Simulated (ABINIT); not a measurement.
# Bands of CH₄ along high-symmetry lines

CH₄ (space group I4̄3m, No. 217); a = 4.958 Å. The bands below were taken from an LDA calculation by ABINIT (a plane-wave cutoff of 1007 eV). Dots are the computed points. Zero is the top of the valence band.

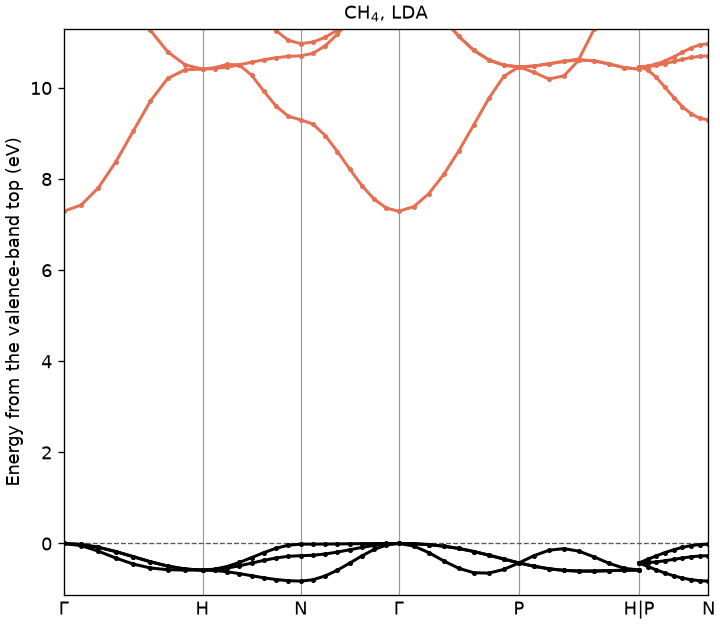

Both band edges lie at Γ on this path. The gap is 7.29 eV and direct on this path, to within 0.01 eV. The top valence bands (3 of them) reach down to −0.8 eV. Gaps from LDA tend to fall short of measured ones, often by a third or more. The structure is taken as given: this run doesn't tell whether it is the form that the compound takes at room conditions.

```
point  highest filled (eV)  lowest empty (eV)  difference (eV)
    Γ                 0.00               7.29             7.29
    H                −0.58              10.41            11.00
    N                −0.02               9.30             9.31
    P                −0.43              10.46            10.89
```

Wall times in the study that this comes from, which may hold more runs than are used here (ABINIT, LDA, H4C, 5 atoms, cutoff 37 Ha), all on 4 MPI ranks of Arm Neoverse V1, shared host:

| run | k-mesh | wall time |
| --- | --- | --- |
| SCF | 6×6×6 | 7.1 s |
| bands | – | 8.2 s |

Each time is that of one step. Some steps read the files of earlier runs, which need not all be listed here.
